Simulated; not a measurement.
**CH₆S₂Si: a spread of methods and bases**

How do the results and run time of CH₆S₂Si respond when the settings are drawn wide?

Program: an electronic-structure code, Gaussian basis. Level of theory: the settings change from run to run. These are calculated values, not measurements.

## 1. The relaxed structure

The structure was relaxed beforehand with PBE0-D4 in a triple-zeta def2 set.

SMILES `CSS[SiH3]`, 10 atoms, charge 0, spin multiplicity 1.

Atoms are counted from 1 here; the program's logs count them from 0.

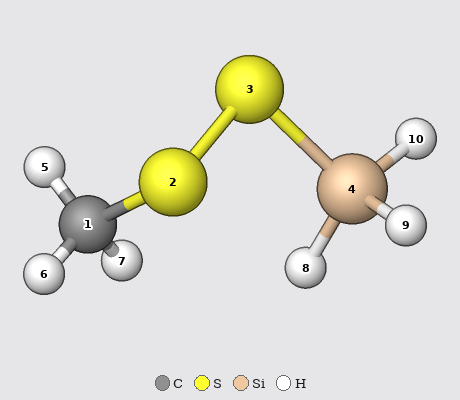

The structure; carbon grey, sulfur yellow, silicon light orange, hydrogen white; atoms are numbered from 1 in the order of the file.

Coordinates:

| atom | x (Å) | y (Å) | z (Å) |
| --- | --- | --- | --- |
| C1 | -0.83936 | 1.36811 | -1.05266 |
| S2 | 0.38796 | 1.52238 | 0.25531 |
| S3 | 1.67827 | -0.02190 | -0.18545 |
| Si4 | 0.69747 | -1.48947 | 1.02565 |
| H5 | -0.37906 | 1.49575 | -2.03162 |
| H6 | -1.55983 | 2.17189 | -0.88323 |
| H7 | -1.35261 | 0.40840 | -0.99612 |
| H8 | -0.71557 | -1.63902 | 0.59374 |
| H9 | 0.74261 | -1.09575 | 2.45417 |
| H10 | 1.42332 | -2.77169 | 0.82301 |

## 2. B2PLYP/aug-cc-pVTZ

Options: density fitting with def2-universal-jkfit, a grid of angular degree 23, the search for lower states set to light.

File in.yaml:

```yaml
crystal:
  periodic: [false, false, false]
  atoms:
    - {symbol: C, position_ang: [-0.839360, 1.368107, -1.052661]}
    - {symbol: S, position_ang: [0.387960, 1.522382, 0.255305]}
    - {symbol: S, position_ang: [1.678268, -0.021897, -0.185451]}
    - {symbol: Si, position_ang: [0.697469, -1.489465, 1.025648]}
    - {symbol: H, position_ang: [-0.379063, 1.495754, -2.031622]}
    - {symbol: H, position_ang: [-1.559829, 2.171889, -0.883225]}
    - {symbol: H, position_ang: [-1.352609, 0.408400, -0.996118]}
    - {symbol: H, position_ang: [-0.715566, -1.639025, 0.593739]}
    - {symbol: H, position_ang: [0.742607, -1.095751, 2.454171]}
    - {symbol: H, position_ang: [1.423324, -2.771695, 0.823013]}
basis:
  gaussian: {orbitals: aug-cc-pVTZ, fitting: {mean_field: def2-universal-jkfit}, final_grid: {core_spheres: 8, valence_spheres: 7, degree: 23}}
hamiltonian: {xc: {name: B2PLYP}}
scf: {lower_state_search: light}
```

On the command line:

```
> dft run in.yaml --threads 2 --pin off --events-out ev --progress --plain --max-ram 32768MiB --backend cuda --devices 0, --max-vram 18GiB
```

What it wrote:

```text
Functional definition: B2PLYP
  name "B2PLYP"
  cite "Grimme, J. Chem. Phys. 124, 034108 (2006) doi:10.1063/1.2148954"
  cite "Becke, Phys. Rev. A 38, 3098 (1988) doi:10.1103/PhysRevA.38.3098"
  cite "Lee, Yang & Parr, Phys. Rev. B 37, 785 (1988) doi:10.1103/PhysRevB.37.785"
  parameter a = 0.53
  parameter c = 0.27
  exchange = (1 - a)*b88_x + a*exact_x
  correlation = (1 - c)*lyp_c + c*(mp2_os + mp2_ss)
567 factors; integrals over basis functions are off by at most 1.1e0 eV
mean field evaluation 1: about -30665.3865 eV, gradient 3.5e1 eV
mean field evaluation 2: about -30665.3881 eV, gradient 3.5e1 eV
mean field evaluation 4: about -30668.2723 eV, gradient 2.9e0 eV
mean field evaluation 8: about -30668.2994 eV, gradient 8.1e-2 eV
mean field evaluation 16: about -30668.2994 eV, gradient 2.2e-5 eV
mean field -30668.29944933 eV, -1127.0392170429 hartree, gradient 3.0e-6 eV, S^2 0.000000; 0 other end points of the search recorded, 0 dependent functions left out
16 core orbitals not correlated: weight in the atoms' cores, before any rotation towards them, 1.000 or more for the frozen orbitals, at most 0.000 for the correlated occupied ones
reference -30668.29965699 eV, -1127.0392246742 hartree; 13, 13 occupied and 305, 305 virtual orbitals, 567 factors
second order -22.41544665 eV of doubles, -0.00000000 eV of singles
Total energy: -30674.35182758 eV, -1127.2616378413 hartree
```

Wall time 13 s (1 × H100 (card shared with other runs) with 2 threads, shared host); peak host memory 1.1 GiB.

## 3. r2SCAN0/aug-cc-pVDZ

This run has charge -1, multiplicity 2, D4 dispersion, high accuracy.

Changes to in.yaml since step 2:

```diff
@@ -14,4 +14,7 @@
 basis:
-  gaussian: {orbitals: aug-cc-pVTZ, fitting: {mean_field: def2-universal-jkfit}, final_grid: {core_spheres: 8, valence_spheres: 7, degree: 23}}
-hamiltonian: {xc: {name: B2PLYP}}
-scf: {lower_state_search: light}
+  gaussian: {orbitals: aug-cc-pVDZ}
+total_charge: -1
+magnetization: {spin_polarized: true, initial_magnetization: 1}
+hamiltonian: {xc: {name: r2SCAN0}, dispersion: d4}
+accuracy: high
+output: {forces: true}
```

On the command line:

```
> dft run in.yaml --threads 2 --pin off --events-out ev --progress --plain --max-ram 32768MiB --backend cpu
```

What it wrote (excerpt; [...] marks lines left out):

```text
Functional definition: r2SCAN0
  name "r2SCAN0"
  cite "Bursch, Neugebauer, Ehlert & Grimme, J. Chem. Phys. 156, 134105 (2022) doi:10.1063/5.0086040"
  cite "Furness, Kaplan, Ning, Perdew & Sun, J. Phys. Chem. Lett. 11, 8208 (2020) doi:10.1021/acs.jpclett.0c02405"
  cite "Furness, Kaplan, Ning, Perdew & Sun, J. Phys. Chem. Lett. 11, 9248 (2020) doi:10.1021/acs.jpclett.0c03077"
  parent r2scan
[...]
3222 factors; integrals over basis functions are off by at most 3.8e-9 eV
[...]
mean field -30680.19544149 eV, -1127.4763866915 hartree, gradient 2.6e-8 eV, S^2 0.751501; 10 other end points of the search recorded, 0 dependent functions left out
[...]
reference -30680.19546368 eV, -1127.4763875068 hartree; 30, 29 occupied and 128, 129 virtual orbitals, 3222 factors
Total energy: -30680.28402055 eV, -1127.4796419119 hartree
Atom 0 at    -0.839360     1.368107    -1.052661 Å, force    -0.205947     0.110234    -0.049479 eV/Å
Atom 1 at     0.387960     1.522382     0.255305 Å, force    -1.299019     2.358643     1.013569 eV/Å
Atom 2 at     1.678268    -0.021897    -0.185451 Å, force     1.392469    -1.878758    -0.645563 eV/Å
Atom 3 at     0.697469    -1.489465     1.025648 Å, force     0.144438     0.136561    -0.323095 eV/Å
Atom 4 at    -0.379063     1.495754    -2.031622 Å, force     0.096272     0.012902    -0.216797 eV/Å
Atom 5 at    -1.559829     2.171889    -0.883225 Å, force     0.053698    -0.110211    -0.066702 eV/Å
Atom 6 at    -1.352609     0.408400    -0.996118 Å, force    -0.123809    -0.222589    -0.011392 eV/Å
Atom 7 at    -0.715566    -1.639025     0.593739 Å, force    -0.082859    -0.053881     0.010381 eV/Å
Atom 8 at     0.742607    -1.095751     2.454171 Å, force    -0.001023    -0.002161     0.156832 eV/Å
Atom 9 at     1.423324    -2.771695     0.823013 Å, force     0.025780    -0.350740     0.132247 eV/Å
Dipole moment:     1.042326    -0.718019     0.030044 e Å
```

It took 8.3 min on 2 threads, shared host; peak memory 1.6 GiB.

Largest force 2.877 eV/Å, ⟨S²⟩ 0.752.

## 4. SPW92/6-31G

This run has atoms shaken by 0.08 Å.

File in.yaml:

```yaml
crystal:
  periodic: [false, false, false]
  atoms:
    - {symbol: C, position_ang: [-0.735125, 1.475716, -0.998100]}
    - {symbol: S, position_ang: [0.398253, 1.550993, 0.279276]}
    - {symbol: S, position_ang: [1.547571, 0.063290, -0.143052]}
    - {symbol: Si, position_ang: [0.681578, -1.599566, 1.078851]}
    - {symbol: H, position_ang: [-0.384303, 1.470250, -2.034331]}
    - {symbol: H, position_ang: [-1.575736, 2.100411, -0.775072]}
    - {symbol: H, position_ang: [-1.297702, 0.345694, -0.993410]}
    - {symbol: H, position_ang: [-0.771084, -1.573900, 0.589229]}
    - {symbol: H, position_ang: [0.836821, -1.172760, 2.425230]}
    - {symbol: H, position_ang: [1.532187, -2.754579, 0.849444]}
basis:
  gaussian: {orbitals: 6-31G}
hamiltonian: {xc: {name: SPW92}}
output: {forces: true}
```

Same command.

What it wrote (excerpt; [...] marks lines left out):

```text
Functional definition: SPW92
  name "SPW92"
  cite "Dirac, Proc. Camb. Phil. Soc. 26, 376 (1930) doi:10.1017/S0305004100016108"
  cite "Slater, Phys. Rev. 81, 385 (1951) doi:10.1103/PhysRev.81.385"
  cite "Perdew & Wang, Phys. Rev. B 45, 13244 (1992) doi:10.1103/PhysRevB.45.13244"
[...]
744 factors; integrals over basis functions are off by at most 2.0e-4 eV
[...]
mean field -30560.19254311 eV, -1123.0663615169 hartree, gradient 3.5e-5 eV, S^2 0.000000; 0 other end points of the search recorded, 0 dependent functions left out
[...]
reference -30560.19257610 eV, -1123.0663627292 hartree; 29, 29 occupied and 31, 31 virtual orbitals, 744 factors
Total energy: -30560.19257610 eV, -1123.0663627292 hartree
Atom 0 at    -0.735125     1.475716    -0.998100 Å, force    -3.713375    -4.439709    -2.135307 eV/Å
Atom 1 at     0.398253     1.550993     0.279276 Å, force    -1.622984     5.642710     3.648918 eV/Å
Atom 2 at     1.547571     0.063290    -0.143052 Å, force     4.804472    -5.049431    -1.609023 eV/Å
Atom 3 at     0.681578    -1.599566     1.078851 Å, force    -0.938163     0.560004    -1.454397 eV/Å
Atom 4 at    -0.384303     1.470250    -2.034331 Å, force     0.390670     0.755008    -0.131970 eV/Å
Atom 5 at    -1.575736     2.100411    -0.775072 Å, force    -0.659954     1.119875    -0.176204 eV/Å
Atom 6 at    -1.297702     0.345694    -0.993410 Å, force     1.197536     2.356315     0.134037 eV/Å
Atom 7 at    -0.771084    -1.573900     0.589229 Å, force     0.221342    -0.403048     0.292144 eV/Å
Atom 8 at     0.836821    -1.172760     2.425230 Å, force    -0.034092     0.462647     1.775815 eV/Å
Atom 9 at     1.532187    -2.754579     0.849444 Å, force     0.354547    -1.004371    -0.344013 eV/Å
Dipole moment:    -0.437061    -0.353803     0.001329 e Å
```

Run time: 2.1 s. Hardware: 2 threads, shared host.

Largest force 7.153 eV/Å, dipole 2.70 D.

## 5. PBE0-DH/cc-pVDZ

Set apart from the defaults: a grid of angular degree 47.

File in.yaml:

```yaml
crystal:
  periodic: [false, false, false]
  atoms:
    - {symbol: C, position_ang: [-0.839360, 1.368107, -1.052661]}
    - {symbol: S, position_ang: [0.387960, 1.522382, 0.255305]}
    - {symbol: S, position_ang: [1.678268, -0.021897, -0.185451]}
    - {symbol: Si, position_ang: [0.697469, -1.489465, 1.025648]}
    - {symbol: H, position_ang: [-0.379063, 1.495754, -2.031622]}
    - {symbol: H, position_ang: [-1.559829, 2.171889, -0.883225]}
    - {symbol: H, position_ang: [-1.352609, 0.408400, -0.996118]}
    - {symbol: H, position_ang: [-0.715566, -1.639025, 0.593739]}
    - {symbol: H, position_ang: [0.742607, -1.095751, 2.454171]}
    - {symbol: H, position_ang: [1.423324, -2.771695, 0.823013]}
basis:
  gaussian: {orbitals: cc-pVDZ, final_grid: {core_spheres: 20, valence_spheres: 16, degree: 47}}
hamiltonian: {xc: {name: PBE0-DH}}
output: {forces: true}
```

Same command.

What it wrote (excerpt; [...] marks lines left out):

```text
Functional definition: PBE0-DH
  name "PBE0-DH"
  cite "Brémond & Adamo, J. Chem. Phys. 135, 024106 (2011) doi:10.1063/1.3604569"
  cite "Perdew, Burke & Ernzerhof, Phys. Rev. Lett. 77, 3865 (1996) doi:10.1103/PhysRevLett.77.3865"
[...]
957 factors; integrals over basis functions are off by at most 1.2e-3 eV
[...]
mean field -30667.33746894 eV, -1127.0038649154 hartree, gradient 3.6e-6 eV, S^2 0.000000; 0 other end points of the search recorded, 0 dependent functions left out
16 core orbitals not correlated: weight in the atoms' cores, before any rotation towards them, 1.000 or more for the frozen orbitals, at most 0.000 for the correlated occupied ones
reference -30667.33748752 eV, -1127.0038655983 hartree; 13, 13 occupied and 69, 69 virtual orbitals, 957 factors
second order -17.57209072 eV of doubles, -0.00000000 eV of singles
[...]
Total energy: -30669.53399886 eV, -1127.0845859011 hartree
Atom 0 at    -0.839360     1.368107    -1.052661 Å, force     0.044075    -0.013020     0.022711 eV/Å
Atom 1 at     0.387960     1.522382     0.255305 Å, force    -0.182900     0.415073     0.213739 eV/Å
Atom 2 at     1.678268    -0.021897    -0.185451 Å, force     0.383710    -0.129794    -0.278414 eV/Å
Atom 3 at     0.697469    -1.489465     1.025648 Å, force    -0.082157    -0.196446     0.137482 eV/Å
Atom 4 at    -0.379063     1.495754    -2.031622 Å, force     0.083280     0.023193    -0.177325 eV/Å
Atom 5 at    -1.559829     2.171889    -0.883225 Å, force    -0.103316     0.124805     0.036096 eV/Å
Atom 6 at    -1.352609     0.408400    -0.996118 Å, force    -0.104351    -0.171989    -0.000440 eV/Å
Atom 7 at    -0.715566    -1.639025     0.593739 Å, force    -0.105943    -0.004179    -0.041898 eV/Å
Atom 8 at     0.742607    -1.095751     2.454171 Å, force     0.009282     0.038565     0.108630 eV/Å
Atom 9 at     1.423324    -2.771695     0.823013 Å, force     0.058319    -0.086208    -0.020580 eV/Å
Dipole moment:    -0.348808    -0.097514    -0.115662 e Å
```

Wall time 16 s (2 threads, shared host).

Largest force 0.501 eV/Å, dipole 1.83 D.

(Continued in part 2 of 2.)

Hardware for the timed runs behind this: 2 threads (processor not recorded), plus one NVIDIA H100 GPU for one of the runs. Some GPUs were shared with other jobs. The program was a development build.
